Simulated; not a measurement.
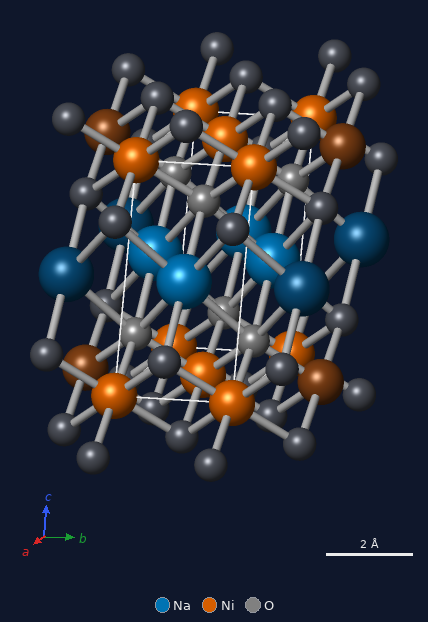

The structure as given in the input (ball-and-stick view of the cell 2 times as large as that of the calculation, set on its symmetry axes, seen slightly off an axis; neighbours outside the cell are drawn fainter).

**Run report: NaNiO2, geometry relaxation (part 1 of 2)**

System: NaNiO2 (4 atoms in the cell).
Method: DFT PBE+D3(BJ), scalar-relativistic, plane waves, PAW, spin-polarised.

The structure derives from an entry of the Crystallography Open Database. Figures and captions count atoms from 1; the log counts them from 0 in places.

**Input**
```yaml
crystal:
  lattice:
    - [2.665, -1.43, 0.0]
    - [2.665, 1.43, 0.0]
    - [-1.9576592612, 0.0, 5.2359975379]
  atoms:
    - { symbol: Na, position: [0.5, 0.5, 0.5] }
    - { symbol: Ni, position: [0.0, 0.0, 0.0], spin: 0.81 }
    - { symbol: O, position: [0.278, 0.278, 0.795], spin: 0.12 }
    - { symbol: O, position: [0.722, 0.722, 0.205], spin: 0.12 }
basis:
  ecutwfc: 420
kpoints:
  mp_grid: { grid: [8, 8, 4] }
hamiltonian:
  xc: pbe
  dispersion: d3bj
scf:
  occupations: { method: gaussian, width: 0.1 }
output:
  forces: true
  stress: true
  eigenvalues: true
  populations: true
magnetization:
  spin_polarized: true
relax:
  adjacent_minimum: "off"
  f_tol: 0.05
  max_steps: 70
  cell: { stress_tol: 0.5 }
```

Run on 2 threads of AMD EPYC (Zen 5), 16 GiB of memory available, shared host.

Run as:
```bash
dft run input.yaml --threads 2 --pin off --max-ram 5120MiB --backend cpu --events-out ev --progress --plain --runs-dir out
```

**Log**
```
Engine: dft, x86_64-unknown-linux-gnu
Pseudopotentials: kind: paw
Pseudopotential: Na, paw, valence charge 9, recommended cutoff 420 eV (normal), Na.paw
Pseudopotential: Ni, paw, valence charge 18, recommended cutoff 420 eV (normal), Ni.paw
Pseudopotential: O, paw, valence charge 6, recommended cutoff 420 eV (normal), O.paw
Functional definition: PBE
  parameter kappa = 0.804
  parameter beta = 0.06672455060314922
  exchange = pbe_x(kappa = kappa, mu = beta*pi^2/3)
  correlation = pbe_c(beta = beta)
Crystal: 4 atoms, lattice volume = 39.908 Å³
Basis set: ecut = 420 eV, 775 PW (Γ), exchange–correlation on 48×48×80 points (8 copies of the dense FFT grid, shifted against one another)
Bands: 25, of which v1, the nominal top of the filled ones, is band 20 counted from 1 (19 counted from 0)
Symmetry: 4 space group operations
Space group: C2/m (ITA 12), of the structure as read, at distance tolerance 3.4e-5 Å
Magnetic group: BNS 12.58 (UNI 65), of the structure as read, at distance tolerance 3.4e-5 Å
k-points: 78 of 256
Non-local potential: Na, projectors of the file, l = 0: 3, l = 1: 2, l = 2: 1
Non-local potential: Ni, projectors of the file, l = 0: 3, l = 1: 2, l = 2: 3, l = 3: 1
Non-local potential: O, projectors of the file, l = 0: 2, l = 1: 2, l = 2: 1
PAW form: soft (Blöchl's): semilocal exchange-correlation on the pseudo side does not see the compensation charge
PAW one-centre angular grid: Na, 110 points (default); XC on 64 Gauss nodes
PAW one-centre angular grid: Ni, 590 points (default); XC on 64 Gauss nodes
PAW one-centre angular grid: O, 110 points (default); XC on 64 Gauss nodes
Initial density: superposition of atomic densities (chi_scale 0.1, normalization cell, long waves kept (reshape's long-wave potential 0.10 eV rms))
Starting moments: Σ|m| = 1.05 μB on 3 of 4 sites
Initial wavefunctions: pseudopotential atomic-orbital guess
Functional: x = pbe(κ = 0.804, μ = 0.2195149727645171), c = pbe(β = 0.06672455060314922)
SCF iter   1: F=—  HF=-8460.352834 eV  |F-HF|=—  |Δ(HF+E_count)|=         —  Δρ=1.09e-1 (↑9.50e-2 ↓1.09e-1)  dr2=1.11e1  dr2_m=1.21e-1  M=0.907 μB ∫|m|=0.911 μB  β_m=0.30  ethr=3.10e-3  ⟨swp⟩=5.4  Hψ=14618  notcnv=0
Mixer restart at iter 1: flushing history
preconditioner: auto → Kerker (q_TF=auto, 2.718 Å⁻¹)  [metal: Δε(μ)=0.011 eV  Ē_g=16.830 eV  σ=0.100 eV  W_gap=0.06  n_scr=16 (ndim 8)  ℏωp=31.7 eV  f_vac=0.000  D(μ)=1.55/eV (n_scr^D=16)]
spin=Collinear: Kerker preconditioning applied to the charge; magnetization (m = ρ↑ − ρ↓) channel mixes plain (no charge-response kernel on spin).
SCF iter   2: F=—  HF=-8459.622554 eV  |F-HF|=—  |Δ(HF+E_count)|=   7.30e-1  Δρ=4.56e-2 (↑4.21e-2 ↓4.56e-2)  dr2=1.86e0  dr2_m=9.59e-2  M=0.951 μB ∫|m|=0.960 μB  β_m=0.37  ethr=3.10e-3  ⟨swp⟩=3.0  Hψ=9404  notcnv=0  defer=115
SCF iter   3: F=—  HF=-8460.320270 eV  |F-HF|=—  |Δ(HF+E_count)|=   6.98e-1  Δρ=2.45e-2 (↑2.45e-2 ↓2.41e-2)  dr2=5.27e-1  dr2_m=4.83e-2  M=0.979 μB ∫|m|=0.993 μB  β_m=0.55  ethr=3.10e-3  ⟨swp⟩=2.2  Hψ=6087  notcnv=0  defer=116
SCF iter   4: F=—  HF=-8461.300338 eV  |F-HF|=—  |Δ(HF+E_count)|=   9.80e-1  Δρ=1.80e-2 (↑1.37e-2 ↓1.80e-2)  dr2=3.26e-1  dr2_m=1.30e-2  M=1.000 μB ∫|m|=1.025 μB  β_m=0.73  ethr=1.35e-3  ⟨swp⟩=2.7  Hψ=6833  notcnv=0  defer=116
SCF iter   5: F=—  HF=-8461.413243 eV  |F-HF|=—  |Δ(HF+E_count)|=   1.13e-1  Δρ=6.82e-3 (↑4.10e-3 ↓6.82e-3)  dr2=7.03e-2  dr2_m=1.43e-3  M=1.000 μB ∫|m|=1.032 μB  β_m=0.87  ethr=8.37e-4  ⟨swp⟩=2.2  Hψ=6740  notcnv=0  defer=111
SCF iter   6: F=—  HF=-8461.400905 eV  |F-HF|=—  |Δ(HF+E_count)|=         —  Δρ=3.19e-3 (↑2.73e-3 ↓3.19e-3)  dr2=1.00e-2  dr2_m=2.34e-4  M=1.000 μB ∫|m|=1.033 μB  β_m=0.87  ethr=1.80e-4  ⟨swp⟩=2.0  Hψ=5589  notcnv=0  defer=118
Mixer restart at iter 6: flushing history
SCF iter   7: F=—  HF=-8461.404554 eV  |F-HF|=—  |Δ(HF+E_count)|=   3.65e-3  Δρ=1.61e-3 (↑1.61e-3 ↓1.20e-3)  dr2=3.13e-3  dr2_m=3.40e-5  M=1.000 μB ∫|m|=1.033 μB  β_m=0.82  ethr=2.57e-5  ⟨swp⟩=2.0  Hψ=7990  notcnv=0  defer=117
SCF iter   8: F=—  HF=-8461.403813 eV  |F-HF|=—  |Δ(HF+E_count)|=   7.41e-4  Δρ=2.38e-3 (↑1.75e-3 ↓2.38e-3)  dr2=4.52e-3  dr2_m=7.68e-5  M=1.000 μB ∫|m|=1.033 μB  β_m=0.71  ethr=8.02e-6  ⟨swp⟩=2.0  Hψ=7237  notcnv=0  defer=117
SCF iter   9: F=—  HF=-8461.402749 eV  |F-HF|=—  |Δ(HF+E_count)|=   1.06e-3  Δρ=7.39e-4 (↑7.39e-4 ↓7.22e-4)  dr2=6.36e-4  dr2_m=4.55e-6  M=1.000 μB ∫|m|=1.033 μB  β_m=0.85  ethr=8.02e-6  ⟨swp⟩=2.0  Hψ=7021  notcnv=0  defer=117
SCF iter  10: F=—  HF=-8461.402908 eV  |F-HF|=—  |Δ(HF+E_count)|=   1.58e-4  Δρ=5.45e-4 (↑4.57e-4 ↓5.45e-4)  dr2=4.22e-4  dr2_m=2.56e-6  M=1.000 μB ∫|m|=1.033 μB  β_m=0.92  ethr=1.63e-6  ⟨swp⟩=1.0  Hψ=4155  notcnv=0  defer=117
SCF iter  11: F=—  HF=-8461.402839 eV  |F-HF|=—  |Δ(HF+E_count)|=   6.88e-5  Δρ=1.11e-4 (↑1.11e-4 ↓1.01e-4)  dr2=4.20e-5  dr2_m=3.17e-8  M=1.000 μB ∫|m|=1.033 μB  β_m=0.85  ethr=1.08e-6  ⟨swp⟩=2.2  Hψ=4828  notcnv=0  defer=117
SCF iter  12: F=—  HF=-8461.402836 eV  |F-HF|=—  |Δ(HF+E_count)|=   2.71e-6  Δρ=2.27e-5 (↑2.27e-5 ↓1.98e-5)  dr2=7.24e-7  dr2_m=3.63e-8  M=1.000 μB ∫|m|=1.033 μB  β_m=0.92  ethr=1.08e-7  ⟨swp⟩=2.0  Hψ=5876  notcnv=0  defer=117
SCF iter  13: F=—  HF=-8461.402837 eV  |F-HF|=—  |Δ(HF+E_count)|=   9.64e-7  Δρ=8.56e-6 (↑8.36e-6 ↓8.56e-6)  dr2=1.09e-7  dr2_m=3.54e-10  M=1.000 μB ∫|m|=1.033 μB  β_m=0.91  ethr=1.86e-9  ⟨swp⟩=2.0  Hψ=5909  notcnv=0  defer=117
SCF iter  14: F=-8461.402837 eV  HF=-8461.402837 eV  |F-HF|=8.49e-9  |Δ(HF+E_count)|=   8.30e-8  Δρ=3.68e-6 (↑2.88e-6 ↓3.68e-6)  dr2=1.58e-8  dr2_m=3.72e-10  M=1.000 μB ∫|m|=1.033 μB  ethr=2.56e-10  ⟨swp⟩=6.5  Hψ=15095  notcnv=0
SCF 1 converged in 14 iterations: F = -8461.402837 eV  dr2 = 1.58e-8
  greatest PAW one-centre occupation: 1.001 electrons in one spin orbital (limit 2), on the Ni atom at site 1 (counted from 0), in its partial waves of l = 1
relax step   1: F+E_penalty+E_count = -8461.40283749 eV  Δ(F+E_penalty+E_count) = +0.000e0 eV  max|allowed force component| = 8.863e-1 eV/Å  Δτ_max = 0.0000 Å  P = -4.093 GPa  Ω = 39.908 Å³  (14 SCF iters, dr2 threshold 1.00e-7 eV, accepted)
Crystal: 4 atoms, lattice volume = 39.744 Å³
Basis set: ecut = 420 eV, 771 PW (Γ), exchange–correlation on 48×48×80 points (8 copies of the dense FFT grid, shifted against one another)
Initial density: handed on by an earlier stage of this run
Starting moments: Σ|m| = 1.05 μB on 3 of 4 sites; this step starts from the density that it was given
Initial wavefunctions: those handed on with the density
iter 1 solved again at ethr=1.80e-5 eV; its pass at ethr=3.10e-3 eV (dr2=7.02e-3 eV) is discarded
SCF iter   1: F=—  HF=-8461.443499 eV  |F-HF|=—  |Δ(HF+E_count)|=         —  Δρ=3.65e-3 (↑3.05e-3 ↓3.65e-3)  dr2=7.34e-3  dr2_m=5.46e-4  M=1.000 μB ∫|m|=1.030 μB  β_m=0.65  ethr=1.80e-5  ⟨swp⟩=2.0  Hψ=19263  notcnv=0
preconditioner: auto → none  [insulator: Δε(μ)=0.141 eV  Ē_g=16.657 eV  σ=0.100 eV  W_gap=0.66  n_scr=16 (ndim 8)  ℏωp=31.7 eV  f_vac=0.061  D(μ)=0.44/eV (n_scr^D=2)  ε∞_Penn≈4.6]
SCF iter   2: F=—  HF=-8461.445853 eV  |F-HF|=—  |Δ(HF+E_count)|=   2.35e-3  Δρ=2.92e-3 (↑2.83e-3 ↓2.92e-3)  dr2=9.03e-3  dr2_m=1.21e-4  M=1.000 μB ∫|m|=1.030 μB  β_m=0.34  ethr=1.80e-5  ⟨swp⟩=2.0  Hψ=7663  notcnv=0
SCF iter   3: F=—  HF=-8461.444448 eV  |F-HF|=—  |Δ(HF+E_count)|=   1.40e-3  Δρ=1.20e-3 (↑9.97e-4 ↓1.20e-3)  dr2=2.68e-4  dr2_m=1.34e-4  M=1.000 μB ∫|m|=1.031 μB  β_m=0.47  ethr=1.80e-5  ⟨swp⟩=2.3  Hψ=6737  notcnv=0
SCF iter   4: F=—  HF=-8461.445347 eV  |F-HF|=—  |Δ(HF+E_count)|=   8.99e-4  Δρ=4.75e-4 (↑2.97e-4 ↓4.75e-4)  dr2=9.94e-5  dr2_m=2.19e-5  M=1.000 μB ∫|m|=1.031 μB  β_m=0.53  ethr=6.87e-7  ⟨swp⟩=2.3  Hψ=6622  notcnv=0
SCF iter   5: F=—  HF=-8461.445588 eV  |F-HF|=—  |Δ(HF+E_count)|=   2.41e-4  Δρ=2.66e-4 (↑1.12e-4 ↓2.66e-4)  dr2=2.47e-5  dr2_m=7.73e-6  M=1.000 μB ∫|m|=1.031 μB  β_m=0.77  ethr=2.55e-7  ⟨swp⟩=2.0  Hψ=5264  notcnv=0  defer=2
SCF iter   6: F=—  HF=-8461.445686 eV  |F-HF|=—  |Δ(HF+E_count)|=   9.86e-5  Δρ=9.59e-5 (↑6.19e-5 ↓9.59e-5)  dr2=6.36e-6  dr2_m=8.35e-7  M=1.000 μB ∫|m|=1.031 μB  β_m=0.71  ethr=6.34e-8  ⟨swp⟩=2.0  Hψ=6804  notcnv=0  defer=6
SCF iter   7: F=—  HF=-8461.445689 eV  |F-HF|=—  |Δ(HF+E_count)|=   2.18e-6  Δρ=2.54e-5 (↑1.91e-5 ↓2.54e-5)  dr2=2.33e-7  dr2_m=1.33e-7  M=1.000 μB ∫|m|=1.031 μB  β_m=0.76  ethr=1.63e-8  ⟨swp⟩=2.0  Hψ=5394  notcnv=0  defer=8
SCF iter   8: F=-8461.445689 eV  HF=-8461.445689 eV  |F-HF|=6.74e-9  |Δ(HF+E_count)|=   8.55e-8  Δρ=5.80e-6 (↑5.80e-6 ↓2.90e-6)  dr2=9.29e-9  dr2_m=3.16e-9  M=1.000 μB ∫|m|=1.031 μB  ethr=5.97e-10  ⟨swp⟩=5.1  Hψ=15352  notcnv=0
SCF 2 converged in 8 iterations: F = -8461.445689 eV  dr2 = 9.29e-9
relax step   2: F+E_penalty+E_count = -8461.44568871 eV  Δ(F+E_penalty+E_count) = -4.285e-2 eV  max|allowed force component| = 4.237e-1 eV/Å  Δτ_max = 0.0269 Å  P = -2.419 GPa  Ω = 39.744 Å³  energy of the carried Pulay correction = +6.539e-4 eV  (8 SCF iters, dr2 threshold 4.00e-7 eV, accepted)
Crystal: 4 atoms, lattice volume = 39.416 Å³
iter 1 solved again at ethr=2.53e-5 eV; its pass at ethr=3.10e-3 eV (dr2=9.86e-3 eV) is discarded
SCF iter   1: F=—  HF=-8461.458107 eV  |F-HF|=—  |Δ(HF+E_count)|=         —  Δρ=3.38e-3 (↑3.38e-3 ↓3.27e-3)  dr2=9.52e-3  dr2_m=4.07e-4  M=1.000 μB ∫|m|=1.029 μB  β_m=0.65  ethr=2.53e-5  ⟨swp⟩=1.7  Hψ=15658  notcnv=0
preconditioner: auto → none  [insulator: Δε(μ)=0.132 eV  Ē_g=16.765 eV  σ=0.100 eV  W_gap=0.63  n_scr=16 (ndim 8)  ℏωp=31.9 eV  f_vac=0.063  D(μ)=0.33/eV (n_scr^D=2)  ε∞_Penn≈4.6]
SCF iter   2: F=—  HF=-8461.460951 eV  |F-HF|=—  |Δ(HF+E_count)|=   2.84e-3  Δρ=3.53e-3 (↑3.30e-3 ↓3.53e-3)  dr2=1.33e-2  dr2_m=5.52e-5  M=1.000 μB ∫|m|=1.029 μB  β_m=0.30  ethr=2.44e-5  ⟨swp⟩=2.0  Hψ=7655  notcnv=0
SCF iter   3: F=—  HF=-8461.458926 eV  |F-HF|=—  |Δ(HF+E_count)|=   2.02e-3  Δρ=9.48e-4 (↑9.48e-4 ↓7.24e-4)  dr2=1.52e-4  dr2_m=8.27e-5  M=1.000 μB ∫|m|=1.029 μB  β_m=0.45  ethr=2.44e-5  ⟨swp⟩=2.2  Hψ=6693  notcnv=0
SCF iter   4: F=—  HF=-8461.460514 eV  |F-HF|=—  |Δ(HF+E_count)|=   1.59e-3  Δρ=5.24e-4 (↑2.84e-4 ↓5.24e-4)  dr2=1.46e-4  dr2_m=2.06e-5  M=1.000 μB ∫|m|=1.029 μB  β_m=0.57  ethr=3.89e-7  ⟨swp⟩=2.0  Hψ=6620  notcnv=0  defer=4
SCF iter   5: F=—  HF=-8461.461175 eV  |F-HF|=—  |Δ(HF+E_count)|=   6.61e-4  Δρ=3.85e-4 (↑9.09e-5 ↓3.85e-4)  dr2=5.53e-5  dr2_m=1.33e-5  M=1.000 μB ∫|m|=1.029 μB  β_m=0.78  ethr=3.75e-7  ⟨swp⟩=2.0  Hψ=5752  notcnv=0  defer=34
SCF iter   6: F=—  HF=-8461.461427 eV  |F-HF|=—  |Δ(HF+E_count)|=   2.52e-4  Δρ=1.03e-4 (↑8.41e-5 ↓1.03e-4)  dr2=1.00e-5  dr2_m=1.24e-6  M=1.000 μB ∫|m|=1.029 μB  β_m=0.71  ethr=1.42e-7  ⟨swp⟩=2.0  Hψ=6813  notcnv=0  defer=69
SCF iter   7: F=—  HF=-8461.461427 eV  |F-HF|=—  |Δ(HF+E_count)|=   5.62e-7  Δρ=3.03e-5 (↑3.03e-5 ↓2.73e-5)  dr2=1.09e-6  dr2_m=5.78e-8  M=1.000 μB ∫|m|=1.029 μB  β_m=0.76  ethr=2.57e-8  ⟨swp⟩=2.2  Hψ=6808  notcnv=0  defer=78
SCF iter   8: F=—  HF=-8461.461429 eV  |F-HF|=—  |Δ(HF+E_count)|=   1.83e-6  Δρ=8.98e-6 (↑8.98e-6 ↓6.62e-6)  dr2=6.22e-8  dr2_m=3.65e-9  M=1.000 μB ∫|m|=1.029 μB  β_m=0.85  ethr=2.78e-9  ⟨swp⟩=2.0  Hψ=5375  notcnv=0  defer=77
SCF iter   9: F=-8461.461429 eV  HF=-8461.461429 eV  |F-HF|=7.75e-8  |Δ(HF+E_count)|=   8.75e-8  Δρ=9.97e-6 (↑6.45e-6 ↓9.97e-6)  dr2=8.45e-8  dr2_m=2.14e-9  M=1.000 μB ∫|m|=1.029 μB  ethr=1.60e-10  ⟨swp⟩=4.9  Hψ=14821  notcnv=0
SCF 3 converged in 9 iterations: F = -8461.461429 eV  dr2 = 8.45e-8
relax step   3: F+E_penalty+E_count = -8461.46142904 eV  Δ(F+E_penalty+E_count) = -1.574e-2 eV  max|allowed force component| = 5.580e-2 eV/Å  Δτ_max = 0.0242 Å  P = +0.315 GPa  Ω = 39.416 Å³  energy of the carried Pulay correction = +1.971e-3 eV  (9 SCF iters, dr2 threshold 4.00e-7 eV, accepted)
Crystal: 4 atoms, lattice volume = 39.507 Å³
iter 1 solved again at ethr=2.06e-7 eV; its pass at ethr=3.10e-3 eV (dr2=8.02e-5 eV) is discarded
SCF iter   1: F=—  HF=-8461.462223 eV  |F-HF|=—  |Δ(HF+E_count)|=         —  Δρ=7.17e-4 (↑7.17e-4 ↓4.73e-4)  dr2=7.75e-5  dr2_m=5.85e-5  M=1.000 μB ∫|m|=1.029 μB  β_m=0.65  ethr=2.06e-7  ⟨swp⟩=3.0  Hψ=19969  notcnv=0
preconditioner: auto → none  [metal: Δε(μ)=0.097 eV  Ē_g=16.763 eV  σ=0.100 eV  W_gap=0.49  n_scr=2 (ndim 8)  ℏωp=31.8 eV  f_vac=0.063  D(μ)=0.30/eV (n_scr^D=0)]
SCF iter   2: F=—  HF=-8461.462236 eV  |F-HF|=—  |Δ(HF+E_count)|=   1.29e-5  Δρ=2.52e-4 (↑2.52e-4 ↓2.21e-4)  dr2=1.13e-5  dr2_m=1.11e-5  M=1.000 μB ∫|m|=1.029 μB  β_m=0.61  ethr=1.99e-7  ⟨swp⟩=2.0  Hψ=5504  notcnv=0
SCF iter   3: F=—  HF=-8461.462243 eV  |F-HF|=—  |Δ(HF+E_count)|=   6.91e-6  Δρ=1.37e-4 (↑1.37e-4 ↓6.05e-5)  dr2=7.23e-6  dr2_m=1.26e-6  M=1.000 μB ∫|m|=1.029 μB  β_m=0.55  ethr=2.89e-8  ⟨swp⟩=2.0  Hψ=6551  notcnv=0
SCF iter   4: F=—  HF=-8461.462242 eV  |F-HF|=—  |Δ(HF+E_count)|=   8.09e-7  Δρ=5.77e-5 (↑2.78e-5 ↓5.77e-5)  dr2=1.50e-6  dr2_m=2.27e-7  M=1.000 μB ∫|m|=1.029 μB  β_m=0.49  ethr=1.85e-8  ⟨swp⟩=2.0  Hψ=6789  notcnv=0
SCF iter   5: F=—  HF=-8461.462242 eV  |F-HF|=—  |Δ(HF+E_count)|=   3.88e-7  Δρ=2.16e-5 (↑2.16e-5 ↓1.30e-5)  dr2=5.62e-8  dr2_m=8.22e-8  M=1.000 μB ∫|m|=1.029 μB  β_m=0.59  ethr=3.84e-9  ⟨swp⟩=2.1  Hψ=5822  notcnv=0
SCF iter   6: F=-8461.462242 eV  HF=-8461.462242 eV  |F-HF|=3.64e-8  |Δ(HF+E_count)|=   6.47e-9  Δρ=8.74e-6 (↑8.74e-6 ↓5.42e-6)  dr2=4.71e-8  dr2_m=5.30e-9  M=1.000 μB ∫|m|=1.029 μB  ethr=1.44e-10  ⟨swp⟩=2.1  Hψ=11629  notcnv=0
SCF 4 converged in 6 iterations: F = -8461.462242 eV  dr2 = 4.71e-8
relax step   4: F+E_penalty+E_count = -8461.46224184 eV  Δ(F+E_penalty+E_count) = -8.128e-4 eV  max|allowed force component| = 4.082e-2 eV/Å  Δτ_max = 0.0052 Å  P = +0.107 GPa  Ω = 39.507 Å³  energy of the carried Pulay correction = +1.605e-3 eV  (6 SCF iters, dr2 threshold 4.00e-7 eV, accepted)
Crystal: 4 atoms, lattice volume = 39.592 Å³
Basis set: ecut = 420 eV, 769 PW (Γ), exchange–correlation on 48×48×80 points (8 copies of the dense FFT grid, shifted against one another)
iter 1 solved again at ethr=9.50e-7 eV; its pass at ethr=3.10e-3 eV (dr2=3.70e-4 eV) is discarded
```

The PBE+D3(BJ) cell relaxation behind this (4 atoms in its input) needed 13 s (wall time) on 2 threads of AMD EPYC 9R45 (Zen 5). The machine was shared with other jobs. The program was a development build.
